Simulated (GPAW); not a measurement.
# Optical response of CdI2

Aim: the dielectric function of CdI2, and the optical constants that follow from it. The cell comes from an older database entry, whose edges can differ from later determinations, mostly by under a per cent.

Main program and level: GPAW 26.7.0; DFT, LDA, plane-wave PAW (GPAW data sets), scalar-relativistic, RPA, optical limit.

## (1) Set-up

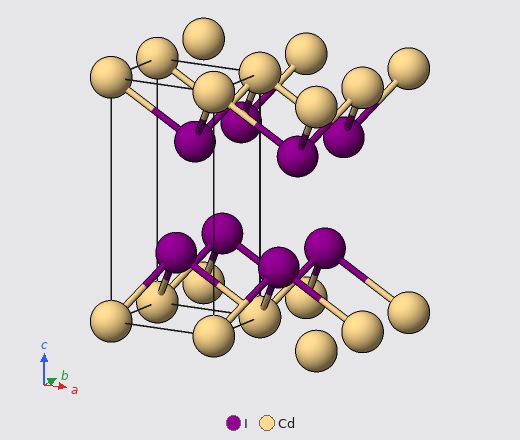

The starting structure, seen slightly off an axis (iodine purple, cadmium orange). 2×2×1 cells are drawn. Bonds to atoms that aren't drawn are left out. Some periodic images of atoms are drawn too.

## (2) Ground state

The self-consistent density comes first; it also tells whether there is a gap, which decides the occupations and the need for a Drude term.

This step: DFT, LDA, plane-wave PAW (GPAW data sets), scalar-relativistic, ground state (GPAW 26.7.0).

The input, gs.py:

```python
from ase import Atoms
from ase.dft.bandgap import bandgap
from gpaw import GPAW, PW, FermiDirac

atoms = Atoms(['I', 'I', 'Cd'],
              cell=[[4.244000000022, 0.000000000000, 0.000000000000],
                    [-2.122000000011, 3.675411813681, 0.000000000000],
                    [0.000000000000, 0.000000000000, 6.859000000000]],
              scaled_positions=[[0.666666666667, 0.333333333333, 0.750800000000],
                                [0.333333333333, 0.666666666667, 0.249200000000],
                                [0.000000000000, 0.000000000000, 0.000000000000]],
              pbc=[True, True, True])
atoms.calc = GPAW(mode=PW(400), xc='LDA', kpts={'size': (6, 6, 4), 'gamma': True},
                  occupations=FermiDirac(0.05), maxiter=150, txt='gs.txt')
print('energy (eV)', atoms.get_potential_energy())
print('Fermi level (eV)', atoms.calc.get_fermi_level())
print('valence electrons', atoms.calc.get_number_of_electrons())
print('gap (eV)', bandgap(atoms.calc, output=None)[0])
print('direct gap (eV)', bandgap(atoms.calc, direct=True, output=None)[0])
atoms.calc.write('gs.gpw')
```

Run with:

```
$ OMP_NUM_THREADS=1 python gs.py
```

Numbers of over 12 decimals in the logs are rounded to 6 here.

The log of the run:

```text
__  _  _
 | _ |_)|_||  |
 |__||  | ||/\| - 26.7.0

Versions:
  Python: 3.12.14
  ASE:    3.29.0
  Numpy:  2.5.5
  Scipy:  1.18.1
  Libxc:  7.0.0

Input parameters:
  mode=PW(ecut=400.0),
  kpts=MonkhorstPack(size=(6, 6, 4), gamma=True),
  maxiter=150,
  occupations=Occupations(name='fermi-dirac', width=0.05, fixmagmom=False),
  xc=XC(name='LDA')

Diagonalizing LCAO Hamiltonian
Converting LCAO to pw mode

             I

         I

       Cd

Atoms  # Å, Bohr magnetons
|   | symbol |         x |        y |        z |    initial magnetic moments |
| 0 |      I |  2.122000 | 1.225137 | 5.149737 | ( 0.0000,  0.0000,  0.0000) |
| 1 |      I | -0.000000 | 2.450275 | 1.709263 | ( 0.0000,  0.0000,  0.0000) |
| 2 |     Cd |  0.000000 | 0.000000 | 0.000000 | ( 0.0000,  0.0000,  0.0000) |

Unit cell  # Å
| periodic |         x |        y |        z |  lengths |     angles |
|      yes |  4.244000 | 0.000000 | 0.000000 | 4.244000 |  90.000000 |
|      yes | -2.122000 | 3.675412 | 0.000000 | 4.244000 |  90.000000 |
|      yes |  0.000000 | 0.000000 | 6.859000 | 6.859000 | 120.000000 |

Number of symmetries: 12
Symmetry operations  # r_c * U_cc + t_c -> r_c
|    | kind |            matrix            |
|  0 |  σ   |  1, 1, 0,  0,-1, 0,  0, 0, 1 |
|  1 |  S6  |  1, 1, 0, -1, 0, 0,  0, 0,-1 |
|  2 |  E   |  1, 0, 0,  0, 1, 0,  0, 0, 1 |
|  3 |  C2  |  1, 0, 0, -1,-1, 0,  0, 0,-1 |
|  4 |  C2  |  0, 1, 0,  1, 0, 0,  0, 0,-1 |
|  5 |  C3  |  0, 1, 0, -1,-1, 0,  0, 0, 1 |
|  6 |  S6  |  0,-1, 0,  1, 1, 0,  0, 0,-1 |
|  7 |  σ   |  0,-1, 0, -1, 0, 0,  0, 0, 1 |
|  8 |  σ   | -1, 0, 0,  1, 1, 0,  0, 0, 1 |
|  9 |  i   | -1, 0, 0,  0,-1, 0,  0, 0,-1 |
| 10 |  C3  | -1,-1, 0,  1, 0, 0,  0, 0, 1 |
| 11 |  C2  | -1,-1, 0,  0, 1, 0,  0, 0,-1 |

BZ-sampling:
  Number of BZ points: 144
  Number of IBZ points: 24

  Monkhorst-Pack size: [6, 6, 4]
  Monkhorst-Pack shift: [0.083333, 0.083333, 0.125]

K-points  # in reciprocal-cell coordinates
|     |                                coordinates |     weight |
|   0 | (  0.00000000,   0.00000000,   0.00000000) | 0.00694444 |
|   1 | (  0.00000000,   0.00000000,   0.25000000) | 0.01388889 |
|   2 | (  0.00000000,   0.00000000,   0.50000000) | 0.00694444 |
|   3 | (  0.16666667,   0.00000000,  -0.25000000) | 0.04166667 |
|   4 | (  0.16666667,   0.00000000,   0.00000000) | 0.04166667 |
|   5 | (  0.16666667,   0.00000000,   0.25000000) | 0.04166667 |
|   6 | (  0.16666667,   0.00000000,   0.50000000) | 0.04166667 |
|   7 | (  0.33333333,  -0.16666667,   0.00000000) | 0.04166667 |
|   8 | (  0.33333333,  -0.16666667,   0.25000000) | 0.08333333 |
|   9 | (  0.33333333,  -0.16666667,   0.50000000) | 0.04166667 |
| ... |                                            |            |
|  23 | (  0.50000000,   0.50000000,   0.50000000) | 0.02083333 |

Plane wave coefficients: 1965
Cutoff: 400.0 eV

Spin-components: 1 (collinear spins)
Bands:           17
Projectors:      16
Spin-degeneracy: 2
Datatype:        complex128

Parallelization:
  kpt:    1
  domain: 1
  band:   1

Density:
  Valence electrons: 26.0
  Components: 1
  Grid points: [20 20 32]
  Charge: 0.0  # |e|

Potential:
  Grid points: [20 20 32]

species:
  I:
    name:    Iodine
    id:
    Z:       53.0
    valence: 7
    core:    46
    charge:  0.0  # [|e|]
    compensation charges:
      type: gauss
      rc: 0.37  # [Å]
      lmax: 2
    cutoffs:
      filter: 2.06  # [Å]
      core: 2.90  # [Å]
    projectors
    | kind |    occ | energy [eV] | rcut [Å] |
    |   5s |  2.000 |     -17.626 |    1.164 |
    |   5p |  5.000 |      -7.241 |    1.164 |
    |    s |        |       9.585 |    1.164 |
    |    p |        |      19.970 |    1.164 |
    |    d |        |       0.000 |    1.164 |

    Using partial waves for I as LCAO basis

  Cd:
    name:    Cadmium
    id:
    Z:       48.0
    valence: 12
    core:    36
    charge:  0.0  # [|e|]
    compensation charges:
      type: gauss
      rc: 0.38  # [Å]
      lmax: 2
    cutoffs:
      filter: 2.12  # [Å]
      core: 2.62  # [Å]
    projectors
    | kind |    occ | energy [eV] | rcut [Å] |
    |   5s |  2.000 |      -5.950 |    1.191 |
    |   5p |  0.000 |      -1.328 |    1.228 |
    |   4d | 10.000 |     -11.904 |    1.164 |
    |    s |        |      21.261 |    1.191 |
    |    p |        |      25.883 |    1.228 |
    |    d |        |      15.307 |    1.164 |

    Using partial waves for Cd as LCAO basis

Reference energy: -538802.937109  # eV

eigensolver:
  PPCG
  Converge bands: occupied
  niter=2

density mixing:
  MSR1-Mixer
  Pratt-step length: 0.05
  Maximum mixing coefficient: 0.75
  Old densities: 10
  SVD Regularization: 0.005
  Good broyden scale: 1.0
  Trust region scale: 1.0
  Backstep threshold: 4.0
  History deletion threshold: 6.0
  Fourier metric: weight=20.0, sigma=0.015

occupation numbers:
  Fermi-Dirac:
    width: 0.0500  # eV

poisson solver:
  ecut: 3200.0  # eV

xc functional:
  name: None

convergence criteria:
- Maximum [total energy] change in last 3 cyles: 0.0005 eV / valence electron
- Maximum integral of absolute [dens]ity change: 0.0001 electrons / valence electron
- Maximum integral of absolute [eigenst]ate change: 4e-08 eV^2 / valence electron
maximum number of iterations: 150

SCF iterations
|iter     |      energy | eigst |  dens |
|iter:   1||   -7.522225 | -0.83 |       |
|iter:   2||   -7.447012 | -2.62 | -1.35 |
|iter:   3||   -7.207231 | -1.51 | -1.40 |
|iter:   4||   -7.200071 | -3.70 | -1.87 |
|iter:   5||   -7.199159c| -3.79 | -2.44 |
|iter:   6||   -7.199155c| -5.55 | -3.01 |
|iter:   7||   -7.199155c| -7.03 | -3.73 |
|iter:   8||   -7.199155c| -7.95c| -4.32c|

Converged in 8 steps
SCF loop duration: 6.321 s (0.790 s/step)
Energy contributions relative to reference atoms: (reference = -538802.937109)

Energy contributions:
  Kinetic:          16.893261
  Coulomb:         -15.134804
  Zero:              0.137865
  External:          0.000000
  Xc:               -9.095478
  Entropy:          -0.000000
  Spinorbit:         0.000000
  ----------------------------
  Free energy:      -7.199155
  Extrapolated:     -7.199155

dipole moment: (-6.995782, -12.117050, -22.612662)  # |e|*Ang

Fermi level: 3.812
Eigenvalues  # (at kpt = [0.000, 0.000, 0.000])
| band index |      eig [eV] | occ [0-2] |
|          0 |        -9.594 |     2.000 |
|        ... |               |           |
|          5 |        -4.697 |     2.000 |
|          6 |        -4.697 |     2.000 |
|          7 |        -1.209 |     2.000 |
|          8 |         2.289 |     2.000 |
|          9 |         2.289 |     2.000 |
|         10 |         2.466 |     2.000 |
|         11 |         2.466 |     2.000 |
|         12 |         2.473 |     2.000 |
|         13 |         4.836 |     0.000 |
|         14 |         6.876 |     0.000 |
|         15 |         8.842 |     0.000 |
|         16 |         8.842 |     0.000 |

Gap: 2.214 eV
Transition (v -> c):
  (s=0, k=2, n=12, [0.00, 0.00, 0.50]) -> (s=0, k=23, n=13, [0.50, 0.50, 0.50])
Direct/indirect transitions are different
Direct gap: 2.363 eV
Transition at: (s=0, k=0, n=12, [0.00, 0.00, 0.00])

--- standard output ---
energy (eV) -7.199155
Fermi level (eV) 3.811656
valence electrons 26.0
gap (eV) 2.213762
direct gap (eV) 2.363274
```

It took 7.5 s on 1 thread of Arm Neoverse V2, shared host; peak memory 0.15 GiB.

Read-outs, printed or worked out from the files:

* energy: -7.199 eV
* Fermi energy: 3.812 eV
* gap on the k-mesh: 2.214 eV
* direct gap on the mesh: 2.363 eV
* electrons: 26

There is a gap, 2.21 eV on this mesh (points off the mesh can give less), so no carriers' term is needed.

## (3) Bands for the response

The response needs many more empty bands than the density does.

This step: DFT, LDA, plane-wave PAW (GPAW data sets), scalar-relativistic, bands at fixed density (GPAW 26.7.0).

The input, nscf.py:

```python
from ase.dft.bandgap import bandgap
from gpaw import GPAW, FermiDirac

calc = GPAW('gs.gpw').fixed_density(kpts={'size': (12, 12, 6), 'gamma': True}, nbands=69, convergence={'bands': 63},
                                    occupations=FermiDirac(0.001), txt='nscf.txt')
print('gap (eV)', bandgap(calc, output=None)[0])
print('direct gap (eV)', bandgap(calc, direct=True, output=None)[0])
print('top band over the Fermi level (eV)', min(calc.get_eigenvalues(kpt=k)[62] for k in range(len(calc.get_ibz_k_points()))) - calc.get_fermi_level())
calc.write('full.gpw', mode='all')
```

Run with:

```
$ OMP_NUM_THREADS=1 python nscf.py
```

The log of the run:

```text
Diagonalizing LCAO Hamiltonian
Converting LCAO to pw mode
convergence criteria:
- Maximum integral of absolute [eigenst]ate change: 4e-08 eV^2 / valence electron
maximum number of iterations: 150

SCF iterations
|iter     |      energy | eigst |  dens |
|iter:   1||             | +3.64 |       |
|iter:   2||             | +2.41 |       |
|iter:   3||             | +1.29 |       |
|iter:   4||             | +0.16 |       |
|iter:   5||             | -0.62 |       |
|iter:   6||             | -1.25 |       |
|iter:   7||             | -1.78 |       |
|iter:   8||             | -2.33 |       |
|iter:   9||             | -2.86 |       |
|iter:  10||             | -3.42 |       |
|iter:  11||             | -3.94 |       |
|iter:  12||             | -4.50 |       |
|iter:  13||             | -4.97 |       |
|iter:  14||             | -5.39 |       |
|iter:  15||             | -5.70 |       |
|iter:  16||             | -5.93 |       |
|iter:  17||             | -6.21 |       |
|iter:  18||             | -6.46 |       |
|iter:  19||             | -6.70 |       |
|iter:  20||             | -6.92 |       |
|iter:  21||             | -7.18 |       |
|iter:  22||             | -7.43c|       |
SCF steps: 22
  __  _  _
 | _ |_)|_||  |
 |__||  | ||/\| - 26.7.0

Versions:
  Python: 3.12.14
  ASE:    3.29.0
  Numpy:  2.5.5
  Scipy:  1.18.1
  Libxc:  7.0.0

Input parameters:
  mode=PW(ecut=400.0),
  convergence={'bands': 63},
  gpts=array([20, 20, 32]),
  kpts=MonkhorstPack(size=(12, 12, 6), gamma=True),
  maxiter=150,
  nbands=69,
  occupations=Occupations(name='fermi-dirac', width=0.001, fixmagmom=False),
  parallel={},
  xc=XC(name='LDA')

--- standard output ---
gap (eV) 2.186526
direct gap (eV) 2.363274
top band over the Fermi level (eV) 28.930936
```

It took 4.7 min on 1 thread; peak memory 0.41 GiB.

Numbers from this step:

- gap on the k-mesh: 2.187 eV

[end of part 1 of 2]

[Machine, clock and banner lines and Python warnings are left out of the logs.]

[Logs are printed without paths, hosts, clocks, repeated set-up lines and the standing remarks that a program may print on its own settings, such as how far it seeks lower states.]

[Hosts, paths, dates, database ids (printed as entryN), source tags and the programs' standing remarks are cut or masked in the printed files.]
